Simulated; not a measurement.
# SnSe: densities and their differences, part 3 of 3

For SnSe at its listed geometry, this session asks how the density differs from that of free atoms, which states sit where, where an added electron goes, how compression changes the bonding charge, how the functional moves the density and where a hole goes.

DFT PBE, scalar-relativistic, plane waves, PAW. The steps go on from the part before.

## 7. The same cell with r2SCAN

input.yaml reads:

```yaml
crystal:
  lattice:
    - [4.2853274191, 0.0, 0.0]
    - [0.0, 4.2853274191, 0.0]
    - [0.0, 0.0, 10.99069213]
  atoms:
    - { symbol: Sn, position: [0.5, 0.0, 0.37222911] }
    - { symbol: Sn, position: [0.0, 0.5, 0.62777089] }
    - { symbol: Se, position: [0.5, 0.0, 0.61603949] }
    - { symbol: Se, position: [0.0, 0.5, 0.38396051] }
basis:
  ecutwfc: 500
  fft_grid_basis: typed
kpoints:
  mp_grid: { grid: [8, 8, 4] }
hamiltonian:
  xc: r2scan
  pseudopotentials: { kind: paw }
scf:
  occupations: { method: gaussian, width: 0.05 }
output:
  forces: true
  stress: true
  eigenvalues: true
  bader: true
  write_density: true
  volumetric_format: npy
```

On the command line:

```
> dft run input.yaml --threads 1 --pin off --max-ram 2560MiB --backend cpu --events-out ev --progress --plain --runs-dir out
```

What it wrote:

```text
Warning: RAYON_NUM_THREADS=1 ignored (pool sized by the plan → 1); use --threads N
Engine: dft, aarch64-unknown-linux-gnu
Pseudopotentials: kind: paw
Pseudopotential: Sn, paw, valence charge 14, recommended cutoff 500 eV (meta_gga), Sn.paw
Pseudopotential: Se, paw, valence charge 16, recommended cutoff 500 eV (meta_gga), Se.paw
Functional definition: r2SCAN
  parameter k0 = 0.174
  parameter k1 = 0.065
  parameter a1 = 4.9479
  exchange = r2scan_x(k0 = k0, k1 = k1, a1 = a1)
  correlation = r2scan_c
Crystal: 4 atoms, lattice volume = 201.833 Å³
Basis set: ecut = 500 eV, 5113 PW (Γ), exchange–correlation on 128×128×324 points (64 copies of the dense FFT grid, shifted against one another)
Bands: 36, of which v1, the nominal top of the filled ones, is band 30 counted from 1 (29 counted from 0)
Symmetry: 16 space group operations
Space group: P4/nmm (ITA 129), of the structure as read, at distance tolerance 5.9e-5 Å
k-points: 45 of 256
Non-local potential: Sn, projectors of the file, l = 0: 2, l = 1: 2, l = 2: 2, l = 3: 2
Non-local potential: Se, projectors of the file, l = 0: 2, l = 1: 2, l = 2: 3, l = 3: 1
PAW form: soft (Blöchl's): semilocal exchange-correlation on the pseudo side does not see the compensation charge
PAW frozen core: Sn, regenerated for the run's functional (the file was generated under x = pbe(κ = 0.804, μ = 0.2195149727645171), c = pbe(β = 0.06672455060314922))
PAW frozen core: Se, regenerated for the run's functional (the file was generated under x = pbe(κ = 0.804, μ = 0.2195149727645171), c = pbe(β = 0.06672455060314922))
PAW one-centre angular grid: Sn, 590 points (default); XC on 249 of its mesh's 2787 points in the sphere
PAW one-centre angular grid: Se, 590 points (default); XC on 160 Gauss nodes
Initial density: superposition of atomic densities (neutral atoms: chi_scale 0, normalization atom), corrected by the library's trained network
Initial wavefunctions: pseudopotential atomic-orbital guess
Functional: x = r2scan, c = r2scan; τ floored in thin density (d = 2e-4 eV/Å³)
SCF iter   1: F=—  HF=-23034.976750 eV  |F-HF|=—  |Δ(HF+E_count)|=         —  Δρ=3.84e-3  dr2=4.10e-2  dr2_τ=7.78e-3  ethr=1.77e-3  ⟨swp⟩=6.9  Hψ=6723  notcnv=0  defer=1
preconditioner: auto → Resta (q_TF=auto, 2.229 Å⁻¹)  ε∞=2.7  [insulator: Δε(μ)=1.330 eV  Ē_g=8.952 eV  σ=0.050 eV  W_gap=1.00  n_scr=38 (ndim 8)  ℏωp=11.7 eV  f_vac=0.434  D(μ)=0.00/eV (n_scr^D=0)  ε∞_Penn≈2.7  vacuum switching on, ρ_ref=5.8e-3 e/Å³]
SCF iter   2: F=—  HF=-23034.991336 eV  |F-HF|=—  |Δ(HF+E_count)|=   1.46e-2  Δρ=1.74e-3  dr2=7.27e-3  dr2_τ=2.60e-4  ethr=6.84e-5  ⟨swp⟩=3.1  Hψ=3533  notcnv=0  defer=75
SCF iter   3: F=—  HF=-23034.993391 eV  |F-HF|=—  |Δ(HF+E_count)|=   2.05e-3  Δρ=6.71e-4  dr2=1.03e-3  dr2_τ=1.78e-5  ethr=1.21e-5  ⟨swp⟩=2.8  Hψ=2690  notcnv=0  defer=30
automatic band count: iteration 3 solves 35 bands in place of 36: the levels show a gap, and the empty bands left out lie too high to hold charge; the band table lists the bands solved (type scf.n_extra_bands for more)
SCF iter   4: F=—  HF=-23034.994207 eV  |F-HF|=—  |Δ(HF+E_count)|=   8.16e-4  Δρ=1.68e-4  dr2=8.86e-5  dr2_τ=1.22e-6  ethr=1.72e-6  ⟨swp⟩=2.0  Hψ=2049  notcnv=0  defer=30
SCF iter   5: F=—  HF=-23034.994465 eV  |F-HF|=—  |Δ(HF+E_count)|=   2.58e-4  Δρ=5.04e-5  dr2=1.09e-5  dr2_τ=2.89e-7  ethr=1.48e-7  ⟨swp⟩=2.0  Hψ=2300  notcnv=0  defer=30
SCF iter   6: F=—  HF=-23034.994484 eV  |F-HF|=—  |Δ(HF+E_count)|=   1.87e-5  Δρ=1.88e-5  dr2=1.32e-6  dr2_τ=3.94e-8  ethr=1.81e-8  ⟨swp⟩=2.0  Hψ=2266  notcnv=0  defer=30
SCF iter   7: F=-23034.994488 eV  HF=-23034.994488 eV  |F-HF|=7.00e-8  |Δ(HF+E_count)|=   4.44e-6  Δρ=4.24e-6  dr2=4.45e-8  dr2_τ=6.39e-10  ethr=1.67e-10  ⟨swp⟩=8.0  Hψ=8275  notcnv=0
SCF 1 converged in 7 iterations: F = -23034.994488 eV  dr2 = 4.45e-8
SCF converged after 7 iterations
Free energy (F): -23034.994488 eV
Harris-Foulkes:  -23034.994488 eV  (|F-HF|=7.00e-8)
Internal energy: -23034.994488 eV  (E = F + TS)
E sigma→0 (E₀):  -23034.994488 eV
Fermi energy:    3.194037 eV
--- Per-component energies (eV) ---
  E_band       = -1356.584036
  E_kinetic    = 606.824947
  E_local      = -16440.187049  (includes V_loc(G=0)·N_el)
  E_nonlocal   = -1257.490171
  E_hartree    = 8217.099467
  E_xc         = -947.340388
  E_vxc        = -421.670944  (∫ρ·V_xc dr)
  E_paw        = -12161.224351  (= ΣΔE_a)
  E_vpaw       = -302.192891  (= ΣTr[D̂ρ^β])
  E_aug_tail   = -0.000418  (compensation charges beyond the density's cutoff)
  E_vtau       = 23.951493  (kinetic-family band-sum trace: ∫τ·v_τ [+ j·A + Jᵃ·Aᵃ] dr)
  E_ewald      = -1050.617625
  E_core_change = -2.058901  (= ΣΔE_core)
  E_smearing   = -0.000000  (= −TS)
  E_closure    = -0.000000  (closes the sum)
  Σ components = -23034.994488   (vs F -23034.994488, Δ=0.00e0)
--- Forces (eV/Å), atoms counted from 1 ---
  atom   1  Sn     0.00000000     0.00000000    -0.00552043
  atom   2  Sn     0.00000000     0.00000000     0.00552043
  atom   3  Se     0.00000000     0.00000000    -0.02478115
  atom   4  Se     0.00000000     0.00000000     0.02478115
  max |Σ_I F_I| component: 0.00e0 eV/Å
--- Stress (GPa, compression-positive) ---
        0.047569       0.000000       0.000000
        0.000000       0.047569       0.000000
        0.000000       0.000000      -0.039863
  P = ⅓ Tr σ = 0.0184 GPa (0.184 kbar)
--- Band table (eV; the first three rows and the last of 45) ---
  k-point 0: bands = ["-45.5183", "-45.5182", "-45.5175", "-45.5173", "-45.5144", "-45.5143", "-45.5136", "-45.5136", "-45.5133", "-45.5133", "-19.5023", "-19.4969", "-19.4917", "-19.4847", "-19.4694", "-19.4385", "-19.4385", "-19.4377", "-19.4245", "-19.4245", "-11.5094", "-10.2682", "-3.9769", "-2.5657", "-1.1739", "-0.8272", "-0.8272", "0.5304", "0.5304", "2.0387", "4.2588", "6.5302", "6.5717", "7.1182", "7.1182"]
  k-point 1: bands = ["-45.5183", "-45.5182", "-45.5175", "-45.5173", "-45.5144", "-45.5143", "-45.5136", "-45.5136", "-45.5133", "-45.5133", "-19.5023", "-19.4969", "-19.4917", "-19.4847", "-19.4694", "-19.4385", "-19.4385", "-19.4377", "-19.4245", "-19.4245", "-11.5094", "-10.2682", "-3.9771", "-2.5657", "-1.1717", "-0.8272", "-0.8272", "0.5304", "0.5304", "2.0388", "4.1852", "6.5719", "6.8602", "7.1177", "7.1177"]
  k-point 2: bands = ["-45.5183", "-45.5182", "-45.5175", "-45.5173", "-45.5144", "-45.5143", "-45.5136", "-45.5136", "-45.5133", "-45.5133", "-19.5023", "-19.4969", "-19.4917", "-19.4847", "-19.4694", "-19.4385", "-19.4385", "-19.4377", "-19.4245", "-19.4245", "-11.5094", "-10.2682", "-3.9773", "-2.5658", "-1.1695", "-0.8271", "-0.8271", "0.5304", "0.5304", "2.0389", "4.1197", "6.5722", "7.1173", "7.1173", "7.4797"]
  k-point 44: bands = ["-45.5182", "-45.5182", "-45.5175", "-45.5175", "-45.5141", "-45.5141", "-45.5136", "-45.5136", "-45.5133", "-45.5133", "-19.5149", "-19.5149", "-19.4806", "-19.4806", "-19.4438", "-19.4438", "-19.4379", "-19.4379", "-19.4252", "-19.4252", "-10.2920", "-10.2920", "-3.7013", "-3.7013", "-2.5765", "-2.5765", "-0.9764", "-0.9764", "0.5662", "0.5662", "6.3306", "6.3306", "7.5830", "7.5830", "7.6750"]
--- Bader charges: 4 sites ---
  site symbol  charge [e]  shift [e]
     0     Sn      0.9214     0.0004
     1     Sn      0.9214     0.0004
     2     Se     -0.9214     0.0004
     3     Se     -0.9214     0.0004
  estimated error of the sums over rays = 2.0e-4 e
```

Wall time 2 min (1 thread of Arm Neoverse N1, shared host); peak memory 0.9 GiB.

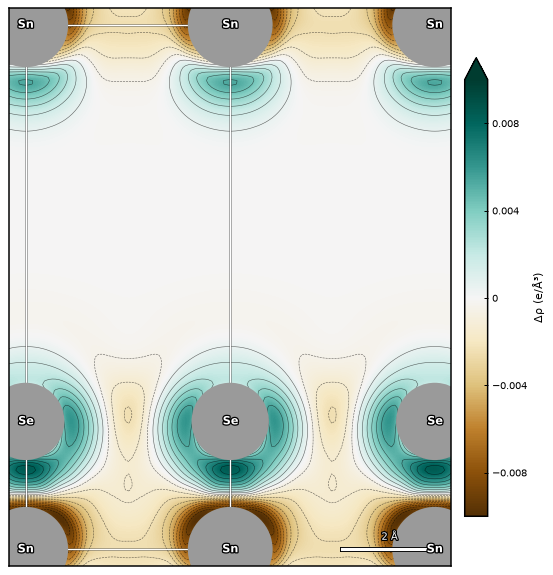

SnSe: difference of two self-consistent densities at the same geometry, ρ(r2SCAN) − ρ(PBE), on the (010) plane of the conventional cell. Grey discs cover the cores, where the PAW densities can't be compared.

Both runs: unnamed code, plane waves and PAW, same cutoff and k-points.

What differs between the two levels of theory?

r2SCAN has more density 1.1 Å from a Se nucleus (up to 0.008 e/Å³) and less at the edge of the Sn core regions (by 0.01 e/Å³). Bader charges are Sn +0.86 and Se −0.86 e with PBE and Sn +0.92 and Se −0.92 e with r2SCAN. The gap on the mesh is 1.05 eV with PBE and 1.32 eV with r2SCAN.

## 8. Removing 0.1 electron a cell

A uniform background keeps the cell neutral, and the atoms stay fixed.

input.yaml reads:

```yaml
crystal:
  lattice:
    - [4.2853274191, 0.0, 0.0]
    - [0.0, 4.2853274191, 0.0]
    - [0.0, 0.0, 10.99069213]
  atoms:
    - { symbol: Sn, position: [0.5, 0.0, 0.37222911] }
    - { symbol: Sn, position: [0.0, 0.5, 0.62777089] }
    - { symbol: Se, position: [0.5, 0.0, 0.61603949] }
    - { symbol: Se, position: [0.0, 0.5, 0.38396051] }
total_charge: 0.1
basis:
  ecutwfc: 500
  fft_grid_basis: typed
kpoints:
  mp_grid: { grid: [8, 8, 4] }
hamiltonian:
  xc: pbe
  pseudopotentials: { kind: paw }
scf:
  occupations: { method: gaussian, width: 0.05 }
output:
  forces: true
  stress: true
  eigenvalues: true
  bader: true
  write_density: true
  volumetric_format: npy
```

On the command line:

```
> dft run input.yaml --threads 1 --pin off --max-ram 2560MiB --backend cpu --events-out ev --progress --plain --runs-dir out
```

What it wrote (excerpt; [...] marks lines left out):

```text
Warning: RAYON_NUM_THREADS=1 ignored (pool sized by the plan → 1); use --threads N
[...]
[... 4 set-up lines as earlier in the session ...]
[...]
Crystal: 4 atoms, lattice volume = 201.833 Å³
[...]
--- Stress (GPa, compression-positive) ---
        0.248518       0.000000       0.000000
        0.000000       0.248518       0.000000
        0.000000       0.000000       0.900312
  P = ⅓ Tr σ = 0.4658 GPa (4.658 kbar)
--- Band table (eV; the first three rows and the last of 45) ---
[...]
--- Bader charges: 4 sites ---
  site symbol  charge [e]  shift [e]
     0     Sn      0.8829     0.0004
     1     Sn      0.8829     0.0004
     2     Se     -0.8329     0.0004
     3     Se     -0.8329     0.0004
  estimated error of the sums over rays = 2.0e-4 e
```

Run time: 84 s. Hardware: 1 thread of Arm Neoverse N1, shared host; peak memory 0.61 GiB.

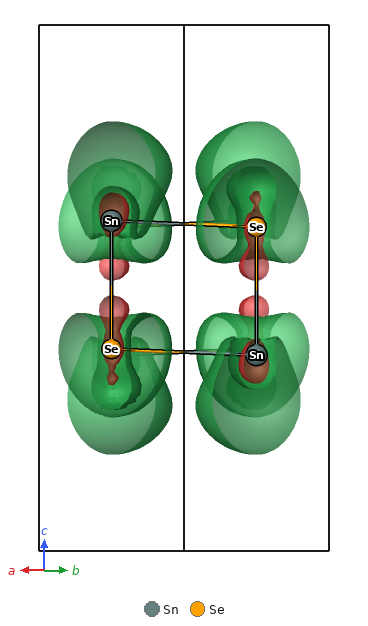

Where the hole sits when 0.1 electron is taken from the 4-atom cell (uniform compensating background, atoms fixed); the change of density for each carrier, counted positive where the carrier is: green surfaces at +0.01 and red ones at −0.01 1/Å³, in the conventional cell seen along [110].

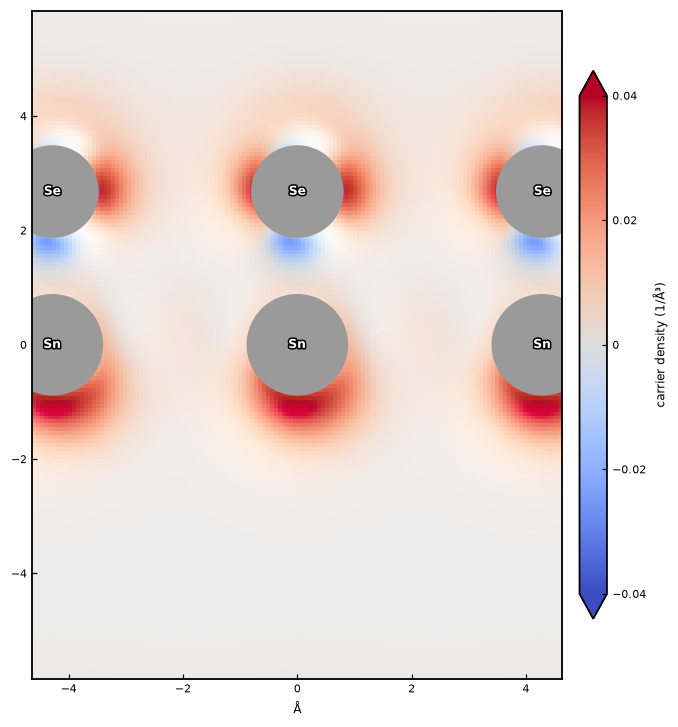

Second picture: a map on the (010) plane of the conventional cell, with grey discs over the atomic cores.

On which atoms does the carrier sit?

- In space (atomic cells sized by Bader volumes, not orbital character) the change of density that the hole brings, screening included, divides as Se about 50 % and Sn about 50 %; this need not match the band edge's orbital character.
- Outside the cores it is densest 1.1 Å from a Sn nucleus.
- There is almost no counter-flow of charge.

## 9. What came out

This closing draws on all 3 parts.

```
                         quantity                                             value
                  gap on the mesh                                           1.05 eV
                         pressure                                           0.6 GPa
                    Bader charges                              Sn +0.86, Se -0.86 e
      the top of the valence band       Se 4p (65 %), Sn 5s (20 %) and Sn 5p (15 %)
the bottom of the conduction band                     Sn 5p (85 %) and Se 4s (10 %)
                   at 94 % volume  2.6 GPa, gap 0.94 eV, Bader Sn +0.86, Se -0.86 e
                      with r2SCAN          gap 1.32 eV, 0.0 GPa, 2 min against 93 s
```

**Reading.** Se–Sn (2.68 Å): Δρ is +0.08 e/Å³ at the midpoint, with a peak of 0.1 e/Å³ 1.1 Å from Se: charge gathers in the bond, as in covalent bonding. Se–Sn (3.03 Å): Δρ is +0.03 e/Å³ at the midpoint, with little build-up between the atoms. In space (atomic cells sized by Bader volumes, not orbital character) the change of density that the added electron brings, screening included, divides as Sn about 60 % and Se about 40 %; this need not match the band edge's orbital character. Se–Sn goes from 2.68 to 2.62 Å with the volume, and the deformation density at its midpoint from +0.08 to +0.09 e/Å³. r2SCAN has more density 1.1 Å from a Se nucleus (up to 0.008 e/Å³) and less at the edge of the Sn core regions (by 0.01 e/Å³). In space (atomic cells sized by Bader volumes, not orbital character) the change of density that the hole brings, screening included, divides as Se about 50 % and Sn about 50 %; this need not match the band edge's orbital character.

These are semilocal Kohn-Sham gaps, which aren't the measured quantity. Such gaps usually fall short of the measured ones.
